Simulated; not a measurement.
**AlPH (doublet): correlated methods under varied settings**

Aim: run AlPH (doublet) at one geometry under a spread of methods and options, and see what each costs and gives.

Program: an electronic-structure code, Gaussian basis. Level of theory: the settings change from run to run. These are calculated values, not measurements.

12 further runs of the same task are left out: 3 that didn't finish, 9 set aside as unsound or not needed.

### 1 The system

The geometry is a PBE0/def2-TZVP stationary point (not a proven minimum).

3 atoms, charge 0, spin multiplicity 2.

Atoms are counted from 1 here; the program's logs count them from 0.

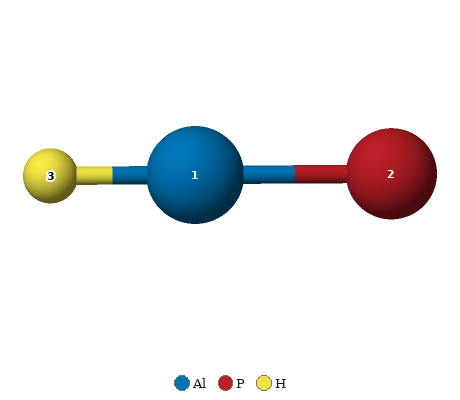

The geometry (aluminium blue, phosphorus red, hydrogen yellow); atoms are numbered from 1 in the order of the file.

Coordinates:

```xyz
3
AlHP
Al    0.0000    0.0000    0.1876
P     0.0000    0.0000   -1.9566
H     0.0000    0.0000    1.7690
```

### 2 MRCISD+Q(7,4)/cc-pVDZ

The input, in.yaml:

```yaml
crystal:
  periodic: [false, false, false]
  atoms:
    - {symbol: Al, position_ang: [0.000000, 0.000000, 0.187600]}
    - {symbol: P, position_ang: [0.000000, 0.000000, -1.956600]}
    - {symbol: H, position_ang: [0.000000, 0.000000, 1.769000]}
basis:
  gaussian: {orbitals: cc-pVDZ}
magnetization: {spin_polarized: false, initial_magnetization: 1}
correlation: {method: fic_mrcisd_q, electrons: valence, active_space: {window: {electrons: 7, orbitals: 4}}}
```

Started as:

```bash
dft run in.yaml --threads 1 --pin off --events-out ev --progress --plain --max-ram 2393MiB
```

The program printed:

```text
Functional definition: HF
  name "HF"
  cite "Fock, Z. Phys. 61, 126 (1930) doi:10.1007/BF01340294"
  parent pbe
  exchange = exact_x
  correlation = 0
416 factors; integrals over basis functions are off by at most 1.0e-3 eV
mean field evaluation 1: about -15868.2855 eV, gradient 1.2e1 eV
mean field evaluation 2: about -15868.2884 eV, gradient 1.2e1 eV
mean field evaluation 4: about -15869.1058 eV, gradient 1.7e0 eV
mean field evaluation 8: about -15869.1362 eV, gradient 2.3e-3 eV
mean field evaluation 16: about -15869.1362 eV, gradient 2.2e-6 eV
mean field evaluation 32: about -15867.2698 eV, gradient 1.2e0 eV
mean field -15869.13616429 eV, -583.1799975507 hartree, gradient 2.2e-6 eV, S^2 0.750000; 4 other end points of the search recorded, 0 dependent functions left out
reference -15869.13616429 eV, -583.1799975507 hartree; 15, 14 occupied and 26, 27 virtual orbitals, 416 factors
state -15869.13616429 eV, -583.1799975507 hartree
contracted CI cycle   1: correlation 0.00000000 eV, 0.0000000000 hartree, residual 1.45e1 eV
contracted CI cycle   2: correlation -4.37131055 eV, -0.1606426997 hartree, residual 2.49e0 eV
contracted CI cycle   3: correlation -4.54864715 eV, -0.1671596996 hartree, residual 7.52e-1 eV
contracted CI cycle   4: correlation -4.56446421 eV, -0.1677409657 hartree, residual 2.38e-1 eV
contracted CI cycle   5: correlation -4.56617429 eV, -0.1678038101 hartree, residual 9.04e-2 eV
contracted CI cycle   6: correlation -4.56640201 eV, -0.1678121788 hartree, residual 2.66e-2 eV
contracted CI cycle   7: correlation -4.56642095 eV, -0.1678128746 hartree, residual 9.13e-3 eV
contracted CI cycle   8: correlation -4.56642307 eV, -0.1678129527 hartree, residual 3.62e-3 eV
contracted CI cycle   9: correlation -4.56642337 eV, -0.1678129638 hartree, residual 1.21e-3 eV
state -15869.13616429 eV, -583.1799975507 hartree; corrected -15874.26062906 eV, -583.3683181576 hartree
WARN: 3 active orbitals are nearly empty or full. The corrections depend on them more than the energy does, and are more stable in an active space without them
Total energy: -15874.26062906 eV, -583.3683181576 hartree
```

Wall time 1.5 s (1 thread of Arm Neoverse V2, shared host).

From the report: 1 determinant; active occupations 2.00, 2.00, 2.00, 1.00. The report marks this result as in doubt.

### 3 NEVPT4(SD)(1,9)/6-31G

The input, in.yaml:

```yaml
crystal:
  periodic: [false, false, false]
  atoms:
    - {symbol: Al, position_ang: [0.000000, 0.000000, 0.187600]}
    - {symbol: P, position_ang: [0.000000, 0.000000, -1.956600]}
    - {symbol: H, position_ang: [0.000000, 0.000000, 1.769000]}
basis:
  gaussian: {orbitals: 6-31G}
magnetization: {spin_polarized: false, initial_magnetization: 1}
correlation: {method: fic_nevpt4_sd, electrons: outside_noble_gas, active_space: {window: {electrons: 1, orbitals: 9}}}
```

Same command.

The program printed:

```text
Functional definition: HF
  name "HF"
  cite "Fock, Z. Phys. 61, 126 (1930) doi:10.1007/BF01340294"
  parent pbe
  exchange = exact_x
  correlation = 0
310 factors; integrals over basis functions are off by at most 1.3e-4 eV
mean field evaluation 1: about -15866.2633 eV, gradient 1.2e1 eV
mean field evaluation 2: about -15866.2662 eV, gradient 1.2e1 eV
mean field evaluation 4: about -15867.1255 eV, gradient 1.7e0 eV
mean field evaluation 8: about -15867.1578 eV, gradient 3.4e-3 eV
mean field evaluation 16: about -15867.1618 eV, gradient 3.0e-3 eV
mean field evaluation 32: about -15865.3847 eV, gradient 1.1e0 eV
mean field -15867.15779347 eV, -583.1072937642 hartree, gradient 2.3e-6 eV, S^2 0.750000; 4 other end points of the search recorded, 0 dependent functions left out
reference -15867.15779347 eV, -583.1072937642 hartree; 15, 14 occupied and 13, 14 virtual orbitals, 310 factors
state -15867.15779347 eV, -583.1072937642 hartree
state -15867.15779347 eV, -583.1072937642 hartree; corrected -15869.68300145 eV, -583.2000934459 hartree
WARN: 8 active orbitals are nearly empty or full. The corrections depend on them more than the energy does, and are more stable in an active space without them
Total energy: -15869.68300145 eV, -583.2000934459 hartree
```

Run time: 1.8 s. Hardware: 1 thread of Arm Neoverse V2, shared host; peak memory 0.31 GiB.

From the report: 3 determinants; active occupations 1.00, 0.00, 0.00, 0.00, 0.00, 0.00, 0.00, 0.00, 0.00. The report marks this result as in doubt.

### 4 CCSD(T) on ROHF/STO-3G

The input, in.yaml:

```yaml
crystal:
  periodic: [false, false, false]
  atoms:
    - {symbol: Al, position_ang: [0.000000, 0.000000, 0.187600]}
    - {symbol: P, position_ang: [0.000000, 0.000000, -1.956600]}
    - {symbol: H, position_ang: [0.000000, 0.000000, 1.769000]}
basis:
  gaussian: {orbitals: STO-3G, fitting: {mean_field: def2-universal-jkfit}}
magnetization: {spin_polarized: false, initial_magnetization: 1}
correlation: {method: ccsd_t, electrons: outside_noble_gas}
output: {forces: true}
```

Same command.

The program printed:

```text
Functional definition: HF
  name "HF"
  cite "Fock, Z. Phys. 61, 126 (1930) doi:10.1007/BF01340294"
  parent pbe
  exchange = exact_x
  correlation = 0
274 factors; integrals over basis functions are off by at most 8.1e-3 eV
mean field evaluation 1: about -15681.5866 eV, gradient 2.0e1 eV
mean field evaluation 2: about -15681.6275 eV, gradient 1.8e1 eV
mean field evaluation 4: about -15683.7242 eV, gradient 1.2e0 eV
mean field evaluation 8: about -15681.5868 eV, gradient 2.0e1 eV
mean field evaluation 16: about -15683.7414 eV, gradient 1.6e-5 eV
mean field evaluation 32: about -15679.8860 eV, gradient 1.1e-1 eV
mean field evaluation 64: about -15678.3618 eV, gradient 4.3e-4 eV
mean field -15683.74141939 eV, -576.3668663410 hartree, gradient 1.9e-6 eV, S^2 0.750000; 2 other end points of the search recorded, 0 dependent functions left out
mean field evaluation 96: about -15683.7975 eV, gradient 2.9e-4 eV
mean field evaluation 128: about -15683.7945 eV, gradient 3.1e-1 eV
10 core orbitals not correlated: weight in the atoms' cores, before any rotation towards them, 0.999 or more for the frozen orbitals, at most 0.000 for the correlated occupied ones
reference -15683.74141939 eV, -576.3668663410 hartree; 5, 4 occupied and 4, 5 virtual orbitals, 274 factors
second order -1.66331138 eV of doubles, -0.00844049 eV of singles
cycle   1  -1.88603236 eV  change   -2.1e-1 eV  update   1.3e-1
cycle   2  -2.13551575 eV  change   -2.5e-1 eV  update   5.1e-2
cycle   3  -2.26953055 eV  change   -1.3e-1 eV  update   3.7e-2
cycle   4  -2.27418951 eV  change   -4.7e-3 eV  update   1.2e-2
cycle   5  -2.28267041 eV  change   -8.5e-3 eV  update   4.7e-3
cycle   6  -2.28447696 eV  change   -1.8e-3 eV  update   2.6e-3
cycle   7  -2.28304028 eV  change    1.4e-3 eV  update   1.4e-3
cycle   8  -2.28581498 eV  change   -2.8e-3 eV  update   7.2e-4
cycle   9  -2.28529839 eV  change    5.2e-4 eV  update   3.9e-4
cycle  10  -2.28536782 eV  change   -6.9e-5 eV  update   1.9e-4
cycle  11  -2.28535169 eV  change    1.6e-5 eV  update   7.9e-5
cycle  12  -2.28534927 eV  change    2.4e-6 eV  update   2.6e-5
cycle  13  -2.28533700 eV  change    1.2e-5 eV  update   8.3e-6
cycle  14  -2.28533489 eV  change    2.1e-6 eV  update   3.1e-6
cycle  15  -2.28533523 eV  change   -3.4e-7 eV  update   1.6e-6
perturbative correction -0.15371126 eV, -0.0056487846 hartree
the calculation of the forces begins
Total energy: -15686.18046588 eV, -576.4564996461 hartree
Atom 0 at     0.000000     0.000000     0.187600 Å, force    -0.000000     0.000000    -1.008564 eV/Å
Atom 1 at     0.000000     0.000000    -1.956600 Å, force    -0.000000    -0.000000     2.224929 eV/Å
Atom 2 at     0.000000     0.000000     1.769000 Å, force     0.000000     0.000000    -1.216366 eV/Å
Dipole moment:    -0.000000     0.000000     0.331379 e Å
```

Wall time 0.54 s (1 thread of Arm Neoverse V2, shared host).

From the report: correlation -2.4390 eV; T1 0.054; largest double amplitude 0.14.

### 5 CCSD on UHF/STO-3G

The input, in.yaml:

```yaml
crystal:
  periodic: [false, false, false]
  atoms:
    - {symbol: Al, position_ang: [0.000000, 0.000000, 0.187600]}
    - {symbol: P, position_ang: [0.000000, 0.000000, -1.956600]}
    - {symbol: H, position_ang: [0.000000, 0.000000, 1.769000]}
basis:
  gaussian: {orbitals: STO-3G}
magnetization: {spin_polarized: true, initial_magnetization: 1}
correlation: {method: ccsd, electrons: outside_noble_gas}
scf: {omitted_lower_state_checks: [cluster_reference]}
```

The command is unchanged.

The program printed:

```text
Functional definition: HF
  name "HF"
  cite "Fock, Z. Phys. 61, 126 (1930) doi:10.1007/BF01340294"
  parent pbe
  exchange = exact_x
  correlation = 0
these checks for a lower state are left out or cut short: cluster_reference
199 factors; integrals over basis functions are off by at most 2.0e-5 eV
mean field evaluation 1: about -15681.5512 eV, gradient 1.5e1 eV
mean field evaluation 2: about -15681.5518 eV, gradient 1.5e1 eV
mean field evaluation 4: about -15683.7389 eV, gradient 1.1e0 eV
mean field evaluation 8: about -15683.7841 eV, gradient 1.3e-1 eV
mean field evaluation 16: about -15672.7677 eV, gradient 1.8e1 eV
mean field evaluation 32: about -15683.7857 eV, gradient 3.5e-2 eV
mean field evaluation 64: about -15680.3900 eV, gradient 1.0e-6 eV
mean field evaluation 96: about -15678.4073 eV, gradient 5.7e0 eV
mean field evaluation 128: about -15683.7851 eV, gradient 8.7e-5 eV
mean field -15683.78506041 eV, -576.3684701187 hartree, gradient 2.0e-6 eV, S^2 0.879671; 11 other end points of the search recorded, 0 dependent functions left out
10 core orbitals not correlated: weight in the atoms' cores, before any rotation towards them, 0.999 or more for the frozen orbitals, at most 0.000 for the correlated occupied ones
reference -15683.78506041 eV, -576.3684701187 hartree; 5, 4 occupied and 4, 5 virtual orbitals, 199 factors
second order -1.60775887 eV of doubles, -0.00000000 eV of singles
cycle   1  -1.87638052 eV  change   -2.7e-1 eV  update   1.0e-1
cycle   2  -2.10574012 eV  change   -2.3e-1 eV  update   4.5e-2
cycle   3  -2.21091266 eV  change   -1.1e-1 eV  update   3.0e-2
cycle   4  -2.22925267 eV  change   -1.8e-2 eV  update   1.4e-2
cycle   5  -2.24233978 eV  change   -1.3e-2 eV  update   7.3e-3
cycle   6  -2.24597250 eV  change   -3.6e-3 eV  update   3.7e-3
cycle   7  -2.24510711 eV  change    8.7e-4 eV  update   1.8e-3
cycle   8  -2.24897676 eV  change   -3.9e-3 eV  update   8.6e-4
cycle   9  -2.24753215 eV  change    1.4e-3 eV  update   4.5e-4
cycle  10  -2.24804735 eV  change   -5.2e-4 eV  update   1.9e-4
cycle  11  -2.24798929 eV  change    5.8e-5 eV  update   5.9e-5
cycle  12  -2.24797904 eV  change    1.0e-5 eV  update   2.0e-5
cycle  13  -2.24796953 eV  change    9.5e-6 eV  update   6.2e-6
WARN: the results are in doubt because among natural orbitals full CI differs from the method by -0.156 eV
Total energy: -15686.03302994 eV, -576.4510814751 hartree
In doubt: among natural orbitals full CI differs from the method by -0.156 eV
Checks for a lower state left out: cluster_reference
```

Run time: 0.48 s. Hardware: 1 thread of Arm Neoverse V2, shared host.

From the report: ⟨S²⟩ of the determinant 0.880 (pure doublet: 0.75); correlation -2.2480 eV; T1 0.049; largest double amplitude 0.14. Mind the lines of doubt at the end of the log.

### 6 NEVPT4(SD)(3,2)/6-31G

The input, in.yaml:

```yaml
crystal:
  periodic: [false, false, false]
  atoms:
    - {symbol: Al, position_ang: [0.000000, 0.000000, 0.187600]}
    - {symbol: P, position_ang: [0.000000, 0.000000, -1.956600]}
    - {symbol: H, position_ang: [0.000000, 0.000000, 1.769000]}
basis:
  gaussian: {orbitals: 6-31G}
magnetization: {spin_polarized: false, initial_magnetization: 1}
correlation: {method: fic_nevpt4_sd, electrons: all, active_space: {window: {electrons: 3, orbitals: 2}}}
scf: {lower_state_search: off}
```

Launched as before.

The program printed:

```text
Functional definition: HF
  name "HF"
  cite "Fock, Z. Phys. 61, 126 (1930) doi:10.1007/BF01340294"
  parent pbe
  exchange = exact_x
  correlation = 0
these checks for a lower state are left out or cut short: stability, starts, cluster_reference, orbital_swaps, neighbouring_geometries, increment
310 factors; integrals over basis functions are off by at most 1.3e-4 eV
mean field evaluation 1: about -15866.2633 eV, gradient 1.2e1 eV
mean field evaluation 2: about -15866.2662 eV, gradient 1.2e1 eV
mean field evaluation 4: about -15867.1255 eV, gradient 1.7e0 eV
mean field evaluation 8: about -15867.1578 eV, gradient 3.4e-3 eV
mean field -15867.15779347 eV, -583.1072937642 hartree, gradient 2.3e-6 eV, S^2 0.750000; 0 other end points of the search recorded, 0 dependent functions left out
reference -15867.15779347 eV, -583.1072937642 hartree; 15, 14 occupied and 13, 14 virtual orbitals, 310 factors
state -15867.15779347 eV, -583.1072937642 hartree
state -15867.15779347 eV, -583.1072937642 hartree; corrected -15869.91378028 eV, -583.2085744112 hartree
WARN: 1 active orbitals are nearly empty or full. The corrections depend on them more than the energy does, and are more stable in an active space without them
Total energy: -15869.91378028 eV, -583.2085744112 hartree
Checks for a lower state left out: stability, starts, cluster_reference, orbital_swaps, neighbouring_geometries, increment
```

Wall time 0.33 s (1 thread of Arm Neoverse V2, shared host).

From the report: 1 determinant; active occupations 2.00, 1.00. The report marks this result as in doubt.

### 7 NEVPT4(SD)(1,4)/6-31G

Changes to in.yaml since step 6:

```diff
@@ -9,3 +9,4 @@
 magnetization: {spin_polarized: false, initial_magnetization: 1}
-correlation: {method: fic_nevpt4_sd, electrons: all, active_space: {window: {electrons: 3, orbitals: 2}}}
-scf: {lower_state_search: off}
+correlation: {method: fic_nevpt4_sd, electrons: valence, active_space: {window: {electrons: 1, orbitals: 4}}}
+accuracy: high
+scf: {lower_state_search: light}
```

The command is unchanged.

The program printed:

```text
Functional definition: HF
  name "HF"
  cite "Fock, Z. Phys. 61, 126 (1930) doi:10.1007/BF01340294"
  parent pbe
  exchange = exact_x
  correlation = 0
565 factors; integrals over basis functions are off by at most 3.7e-9 eV
mean field evaluation 1: about -15866.2621 eV, gradient 1.2e1 eV
mean field evaluation 2: about -15866.2662 eV, gradient 1.2e1 eV
mean field evaluation 4: about -15867.1255 eV, gradient 1.7e0 eV
mean field evaluation 8: about -15867.1579 eV, gradient 3.4e-3 eV
mean field evaluation 16: about -15866.9883 eV, gradient 3.4e0 eV
mean field evaluation 32: about -15865.2191 eV, gradient 2.8e-2 eV
mean field -15867.15789915 eV, -583.1072976479 hartree, gradient 2.0e-8 eV, S^2 0.750000; 4 other end points of the search recorded, 0 dependent functions left out
reference -15867.15789915 eV, -583.1072976479 hartree; 15, 14 occupied and 13, 14 virtual orbitals, 565 factors
state -15867.15789915 eV, -583.1072976479 hartree
state -15867.15789915 eV, -583.1072976479 hartree; corrected -15869.72360744 eV, -583.2015856883 hartree
WARN: 3 active orbitals are nearly empty or full. The corrections depend on them more than the energy does, and are more stable in an active space without them
Total energy: -15869.72360744 eV, -583.2015856883 hartree
```

Run time: 1.4 s. Hardware: 1 thread of Arm Neoverse V2, shared host.

From the report: 2 determinants; active occupations 1.00, 0.00, 0.00, 0.00. The report marks this result as in doubt.

### 8 MP2 on UHF/aug-cc-pVDZ

The input, in.yaml:

```yaml
crystal:
  periodic: [false, false, false]
  atoms:
    - {symbol: Al, position_ang: [0.000000, 0.000000, 0.187600]}
    - {symbol: P, position_ang: [0.000000, 0.000000, -1.956600]}
    - {symbol: H, position_ang: [0.000000, 0.000000, 1.769000]}
basis:
  gaussian: {orbitals: aug-cc-pVDZ}
magnetization: {spin_polarized: true, initial_magnetization: 1}
correlation: {method: mp2, electrons: outside_noble_gas}
output: {forces: true}
```

The command is unchanged.

The program printed:

```text
Functional definition: HF
  name "HF"
  cite "Fock, Z. Phys. 61, 126 (1930) doi:10.1007/BF01340294"
  parent pbe
  exchange = exact_x
  correlation = 0
636 factors; integrals over basis functions are off by at most 6.4e-4 eV
mean field evaluation 1: about -15868.3387 eV, gradient 9.3e0 eV
mean field evaluation 2: about -15868.3389 eV, gradient 9.3e0 eV
mean field evaluation 4: about -15869.2964 eV, gradient 1.3e0 eV
mean field evaluation 8: about -15869.3327 eV, gradient 3.9e-2 eV
mean field evaluation 16: about -15869.3305 eV, gradient 1.6e-1 eV
mean field evaluation 32: about -15869.3263 eV, gradient 2.7e-1 eV
mean field -15869.33280234 eV, -583.1872238657 hartree, gradient 2.0e-6 eV, S^2 0.785541; 7 other end points of the search recorded, 0 dependent functions left out
10 core orbitals not correlated: weight in the atoms' cores, before any rotation towards them, 1.000 or more for the frozen orbitals, at most 0.000 for the correlated occupied ones
reference -15869.33280234 eV, -583.1872238657 hartree; 5, 4 occupied and 48, 49 virtual orbitals, 636 factors
second order -4.26254859 eV of doubles, -0.00000000 eV of singles
the calculation of the forces begins
Total energy: -15873.59535092 eV, -583.3438696370 hartree
Atom 0 at     0.000000     0.000000     0.187600 Å, force    -0.000000    -0.000000     0.535987 eV/Å
Atom 1 at     0.000000     0.000000    -1.956600 Å, force     0.000000     0.000000    -0.518066 eV/Å
Atom 2 at     0.000000     0.000000     1.769000 Å, force    -0.000000    -0.000000    -0.017922 eV/Å
Dipole moment:     0.000000     0.000000     0.681785 e Å
```

Run time: 2.2 s. Hardware: 1 thread of Arm Neoverse V2, shared host.

From the report: ⟨S²⟩ of the determinant 0.786 (pure doublet: 0.75).

(Continued in part 2 of 2.)
